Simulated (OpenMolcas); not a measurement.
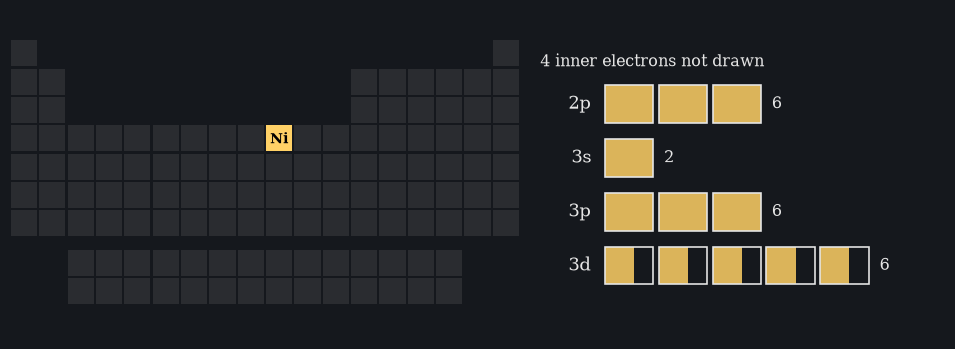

*Left, the place of nickel in the periodic table; right, the outer shells of the leading configuration of the lowest level: a box for each of the 2l + 1 orbitals, shaded by the share of the shell that is filled, with the electron count at the right.*

**Ni⁴⁺: multiconfigurational calculation (part 1 of 2)**

System: Ni⁴⁺, among 6 point charges of −2 e at 1.52 Å, octahedron (Oh), whose field is part of the energies.
Method: state-averaged CASSCF, active space 6 electrons in the shell 3d, basis ANO-RCC-VDZP, DKH2 scalar Hamiltonian, spin-orbit coupling by RASSI with atomic mean-field integrals (OpenMolcas).

### Input file
```
&GATEWAY
Coord
1

Ni 0.0 0.0 0.0
Basis=ANO-RCC-VDZP
Group=XYZ
NoMove
AngMom=0.0 0.0 0.0
AMFI
XField
3 Angstrom 0
1.520000 0.000000 0.000000 -2.000000
0.000000 1.520000 0.000000 -2.000000
0.000000 0.000000 1.520000 -2.000000
&SEWARD
&RASSCF
FileOrb=start.orb
Symmetry=1
Spin=5
nActEl=6 0 0
Inactive=3 6
Ras2=5 0
CIRoot=5 5 1
SDav=5
CIMx=300
Iter=120 100
PrWF=0.3
OrbListing=Nothing
MaxOrb=0
>>> COPY $Project.JobIph JOB001
&RASSCF
FileOrb=start.orb
Symmetry=1
Spin=3
nActEl=6 0 0
Inactive=3 6
Ras2=5 0
CIRoot=45 45 1
SDav=45
CIMx=300
Iter=120 100
PrWF=0.3
OrbListing=Nothing
MaxOrb=0
>>> COPY $Project.JobIph JOB002
&RASSCF
FileOrb=start.orb
Symmetry=1
Spin=1
nActEl=6 0 0
Inactive=3 6
Ras2=5 0
CIRoot=50 50 1
SDav=50
CIMx=300
Iter=120 100
PrWF=0.3
OrbListing=Nothing
MaxOrb=0
>>> COPY $Project.JobIph JOB003
&RASSI
NrOfJobIphs=3 5 45 50
1 2 3 4 5
1 2 3 4 5 6 7 8 9 10 11 12 13 14 15 16 17 18 19 20 21 22 23 24 25 26 27
28 29 30 31 32 33 34 35 36 37 38 39 40 41 42 43 44 45
1 2 3 4 5 6 7 8 9 10 11 12 13 14 15 16 17 18 19 20 21 22 23 24 25 26 27
28 29 30 31 32 33 34 35 36 37 38 39 40 41 42 43 44 45 46 47 48 49 50
IphNames
JOB001
JOB002
JOB003
EJob
SpinOrbit
DIPRint=1.0
SOCoupling=1000.0
Subsets=2
Property=9
'ANGMOM' 1 'ANGMOM' 2 'ANGMOM' 3 'MLTPL  1' 1 'MLTPL  1' 2 'MLTPL  1' 3
'AMFI' 1 'AMFI' 2 'AMFI' 3
SOProperty=3
'ANGMOM' 1 'ANGMOM' 2 'ANGMOM' 3
```

The file start.orb holds starting orbitals from an earlier step. A driver script formed the levels outside the program, from RASSI's spin-orbit matrix and the active-space energies, averaged over the components of each term or state.

Launched with:
```bash
OMP_NUM_THREADS=1 MOLCAS_MEM=1689 MOLCAS_PROJECT=a pymolcas a.inp > a.log  # once for each step of the input, in one work folder
```

### Log (extracts)
```
--- SEWARD ---
Basis set label: NI.ANO-RCC...5S4P2D1F.

      Electronic valence basis set:
      ------------------
      Associated Effective Charge  28.000000 au
      Associated Actual Charge     28.000000 au
      Nuclear Model: Point charge

      Shell  nPrim  nBasis  Cartesian Spherical Contaminant
         s      21       5        X
         p      15       4        X
         d      10       2                 X
         f       6       1                 X
                  Relativistic Douglas-Kroll-Hess integrals:
                    - DKH order of Hamiltonian: 2
                    - DKH order of Properties : 0
                  Atomic mean-field integrals
--- RASSCF ---
Wave function specifications:
      -----------------------------

      Number of closed shell electrons          18
      Number of electrons in active shells       6
      Max number of holes in RAS1 space          0
      Max nr of electrons in RAS3 space          0
      Number of inactive orbitals                9
      Number of active orbitals                  5
      Number of secondary orbitals              20
      Spin quantum number                      2.0
      State symmetry                             1
Orbital specifications:
      -----------------------

      Symmetry species                           1   2
                                                ag  au
      Frozen orbitals                            0   0
      Inactive orbitals                          3   6
      Active orbitals                            5   0
      RAS1 orbitals                              0   0
      RAS2 orbitals                              5   0
      RAS3 orbitals                              0   0
      Secondary orbitals                         7  13
      Deleted orbitals                           0   0
      Number of basis functions                 15  19
      Number of CSFs                             5
      Number of root(s) required                 5
      Iter CI   SX   CI       RASSCF       Energy    max ROT     max BLB   max BLB  Level Ln srch  Step   QN
          iter iter root      energy       change     param      element    value   shift minimum  type update
 Nr of preliminary CI iterations:   1
      Total energies have been shifted. Add                -1000.00 au
        1   1    6    0  -530.88287207    0.00E+00  -2.16E-01*   8  15 1  8.91E-01*  0.03   0.00    SX    NO
        2   1    6    0  -531.67772791   -7.95E-01* -3.67E-02    6  12 2  4.02E-01*  0.59   0.00    SX    NO
        3   1    5    0  -531.72117138   -4.34E-02* -1.91E-02    6  13 1  6.27E-02*  0.43   0.00    SX    NO
        4   1    5    0  -531.72501567   -3.84E-03* -5.86E-03    6  12 2  3.89E-02*  0.49   0.00    SX    NO
        5   1    5    0  -531.72556471   -5.49E-04* -1.69E-03    6  12 2 -1.09E-02*  0.47   0.74    QN   YES
        6   1    4    0  -531.72565107   -8.64E-05*  1.22E-04    5  11 2  4.24E-04*  0.47   1.01    QN   YES
        7   1    4    0  -531.72565127   -2.07E-07* -2.99E-05    5  11 2  1.10E-04*  0.47   1.25    QN   YES
        8   1    3    0  -531.72565128   -9.59E-09   6.69E-07    7  14 1 -2.12E-06   0.47   1.00    QN   YES
      Convergence after  8 iterations
        9   1    3    0  -531.72565128   -6.37E-12   6.69E-07    4  10 2 -6.21E-07   0.47   1.00    QN   YES
      Natural orbitals and occupation numbers for root  1
      sym 1:   2.000000   1.000000   1.000000   1.000000   1.000000
      Natural orbitals and occupation numbers for root  2
      sym 1:   1.000000   1.000000   1.000000   2.000000   1.000000
      Natural orbitals and occupation numbers for root  3
      sym 1:   1.000000   2.000000   1.000000   1.000000   1.000000
::    RASSCF root number  1 Total energy:  -1531.74063014
::    RASSCF root number  2 Total energy:  -1531.74063014
::    RASSCF root number  3 Total energy:  -1531.74063014
::    RASSCF root number  4 Total energy:  -1531.70318300
::    RASSCF root number  5 Total energy:  -1531.70318300
--- RASSCF ---
Wave function specifications:
      -----------------------------

      Number of closed shell electrons          18
      Number of electrons in active shells       6
      Max number of holes in RAS1 space          0
      Max nr of electrons in RAS3 space          0
      Number of inactive orbitals                9
      Number of active orbitals                  5
      Number of secondary orbitals              20
      Spin quantum number                      1.0
      State symmetry                             1
Orbital specifications:
      -----------------------

      Symmetry species                           1   2
                                                ag  au
      Frozen orbitals                            0   0
      Inactive orbitals                          3   6
      Active orbitals                            5   0
      RAS1 orbitals                              0   0
      RAS2 orbitals                              5   0
      RAS3 orbitals                              0   0
      Secondary orbitals                         7  13
      Deleted orbitals                           0   0
      Number of basis functions                 15  19
      Number of CSFs                            45
      Number of root(s) required                45
      Iter CI   SX   CI       RASSCF       Energy    max ROT     max BLB   max BLB  Level Ln srch  Step   QN
          iter iter root      energy       change     param      element    value   shift minimum  type update
 Nr of preliminary CI iterations:   1
      Total energies have been shifted. Add                -1000.00 au
        1   1    4    0  -531.52332047    0.00E+00  -7.59E-03    6  13 1 -2.42E-02*  0.47   0.00    SX    NO
        2   1    5    0  -531.52408245   -7.62E-04*  1.32E-03    6  12 2 -1.64E-02*  0.45   0.00    SX    NO
        3   1    5    0  -531.52415548   -7.30E-05*  8.93E-04    6  12 2  2.81E-03*  0.46   0.00    SX    NO
        4   1    4    0  -531.52416470   -9.22E-06* -2.60E-04    6  12 2 -1.88E-03*  0.45   0.00    SX    NO
        5   1    4    0  -531.52416600   -1.30E-06*  8.82E-05    6  12 2  5.63E-04*  0.45   0.73    QN   YES
        6   1    3    0  -531.52416623   -2.29E-07* -4.19E-06    6  12 2 -2.28E-05   0.45   1.01    QN   YES
        7   1    3    0  -531.52416623   -5.13E-10   1.02E-06    6  12 2 -5.93E-06   0.45   1.26    QN   YES
      Convergence after  7 iterations
        8   1    3    0  -531.52416623   -2.41E-11   1.02E-06    6  13 1  1.43E-07   0.45   1.26    QN   YES
      Natural orbitals and occupation numbers for root  1
      sym 1:   1.870095   1.082266   0.135917   1.886098   1.025624
      Natural orbitals and occupation numbers for root  2
      sym 1:   1.205064   1.747451   0.880598   1.889672   0.277215
      Natural orbitals and occupation numbers for root  3
      sym 1:   1.889486   0.267550   0.890506   1.755932   1.196526
::    RASSCF root number  1 Total energy:  -1531.62705783
::    RASSCF root number  2 Total energy:  -1531.62705783
::    RASSCF root number  3 Total energy:  -1531.62705783
::    RASSCF root number  4 Total energy:  -1531.61281480
::    RASSCF root number  5 Total energy:  -1531.61281480
::    RASSCF root number  6 Total energy:  -1531.61281480
::    RASSCF root number  7 Total energy:  -1531.60130116
::    RASSCF root number  8 Total energy:  -1531.60130116
::    RASSCF root number  9 Total energy:  -1531.60130116
::    RASSCF root number 10 Total energy:  -1531.58814435
::    RASSCF root number 11 Total energy:  -1531.58814435
::    RASSCF root number 12 Total energy:  -1531.58324446
::    RASSCF root number 13 Total energy:  -1531.58324446
::    RASSCF root number 14 Total energy:  -1531.58324446
::    RASSCF root number 15 Total energy:  -1531.58194787
::    RASSCF root number 16 Total energy:  -1531.58194787
::    RASSCF root number 17 Total energy:  -1531.58194787
::    RASSCF root number 18 Total energy:  -1531.56390138
::    RASSCF root number 19 Total energy:  -1531.56294023
::    RASSCF root number 20 Total energy:  -1531.56294023
::    RASSCF root number 21 Total energy:  -1531.56294023
::    RASSCF root number 22 Total energy:  -1531.56113269
::    RASSCF root number 23 Total energy:  -1531.56113269
::    RASSCF root number 24 Total energy:  -1531.56113269
::    RASSCF root number 25 Total energy:  -1531.55340175
::    RASSCF root number 26 Total energy:  -1531.55340175
::    RASSCF root number 27 Total energy:  -1531.54022324
::    RASSCF root number 28 Total energy:  -1531.52950322
::    RASSCF root number 29 Total energy:  -1531.52950322
::    RASSCF root number 30 Total energy:  -1531.52950322
--- RASSCF ---
Wave function specifications:
      -----------------------------

      Number of closed shell electrons          18
      Number of electrons in active shells       6
      Max number of holes in RAS1 space          0
      Max nr of electrons in RAS3 space          0
      Number of inactive orbitals                9
      Number of active orbitals                  5
      Number of secondary orbitals              20
      Spin quantum number                      0.0
      State symmetry                             1
Orbital specifications:
      -----------------------

      Symmetry species                           1   2
                                                ag  au
      Frozen orbitals                            0   0
      Inactive orbitals                          3   6
      Active orbitals                            5   0
      RAS1 orbitals                              0   0
      RAS2 orbitals                              5   0
      RAS3 orbitals                              0   0
      Secondary orbitals                         7  13
      Deleted orbitals                           0   0
      Number of basis functions                 15  19
      Number of CSFs                            50
      Number of root(s) required                50
      Iter CI   SX   CI       RASSCF       Energy    max ROT     max BLB   max BLB  Level Ln srch  Step   QN
          iter iter root      energy       change     param      element    value   shift minimum  type update
 Nr of preliminary CI iterations:   1
      Total energies have been shifted. Add                -1000.00 au
        1   1    3    0  -531.42384654    0.00E+00  -3.42E-03    6  13 1 -1.12E-02*  0.45   0.00    SX    NO
        2   1    5    0  -531.42403608   -1.90E-04*  6.22E-04    4  12 2 -8.19E-03*  0.44   0.00    SX    NO
        3   1    4    0  -531.42405494   -1.89E-05*  4.06E-04    4  12 2  1.50E-03*  0.44   0.00    SX    NO
        4   1    4    0  -531.42405742   -2.48E-06* -1.25E-04    4  12 2 -9.75E-04*  0.44   0.00    SX    NO
        5   1    4    0  -531.42405779   -3.67E-07*  4.16E-05    4  12 2  3.05E-04*  0.44   0.72    QN   YES
        6   1    3    0  -531.42405786   -6.73E-08* -1.64E-06    4  12 2 -1.11E-05   0.44   1.01    QN   YES
        7   1    3    0  -531.42405786   -1.14E-10  -4.02E-07    4  12 2 -2.81E-06   0.44   1.30    QN   YES
      Convergence after  7 iterations
        8   1    3    0  -531.42405786   -5.23E-12  -4.02E-07    6  13 1  4.77E-08   0.44   1.30    QN   YES
      Natural orbitals and occupation numbers for root  1
      sym 1:   1.927709   0.108437   0.108437   1.927709   1.927709
      Natural orbitals and occupation numbers for root  2
      sym 1:   1.950217   0.968529   0.128055   1.917248   1.035951
      Natural orbitals and occupation numbers for root  3
      sym 1:   1.948786   0.339246   0.756921   1.261460   1.693588
::    RASSCF root number  1 Total energy:  -1531.58923604
::    RASSCF root number  2 Total energy:  -1531.56638630
::    RASSCF root number  3 Total energy:  -1531.56638630
::    RASSCF root number  4 Total energy:  -1531.56638630
::    RASSCF root number  5 Total energy:  -1531.54450154
::    RASSCF root number  6 Total energy:  -1531.54450154
::    RASSCF root number  7 Total energy:  -1531.54450154
::    RASSCF root number  8 Total energy:  -1531.53216058
::    RASSCF root number  9 Total energy:  -1531.53216058
::    RASSCF root number 10 Total energy:  -1531.52709292
::    RASSCF root number 11 Total energy:  -1531.51862681
::    RASSCF root number 12 Total energy:  -1531.51862681
::    RASSCF root number 13 Total energy:  -1531.51862681
::    RASSCF root number 14 Total energy:  -1531.51739893
::    RASSCF root number 15 Total energy:  -1531.51650120
::    RASSCF root number 16 Total energy:  -1531.51650120
::    RASSCF root number 17 Total energy:  -1531.51650120
::    RASSCF root number 18 Total energy:  -1531.49980504
::    RASSCF root number 19 Total energy:  -1531.49980504
::    RASSCF root number 20 Total energy:  -1531.49200104
::    RASSCF root number 21 Total energy:  -1531.49200104
::    RASSCF root number 22 Total energy:  -1531.49200104
::    RASSCF root number 23 Total energy:  -1531.47811247
::    RASSCF root number 24 Total energy:  -1531.47811247
::    RASSCF root number 25 Total energy:  -1531.47811247
::    RASSCF root number 26 Total energy:  -1531.46901852
::    RASSCF root number 27 Total energy:  -1531.44643264
::    RASSCF root number 28 Total energy:  -1531.44643264
::    RASSCF root number 29 Total energy:  -1531.43060054
::    RASSCF root number 30 Total energy:  -1531.42118967
```

(Continued in part 2.) Outcome of the run: converged.

The OpenMolcas run behind this needed 23 s on one thread (processor not recorded).
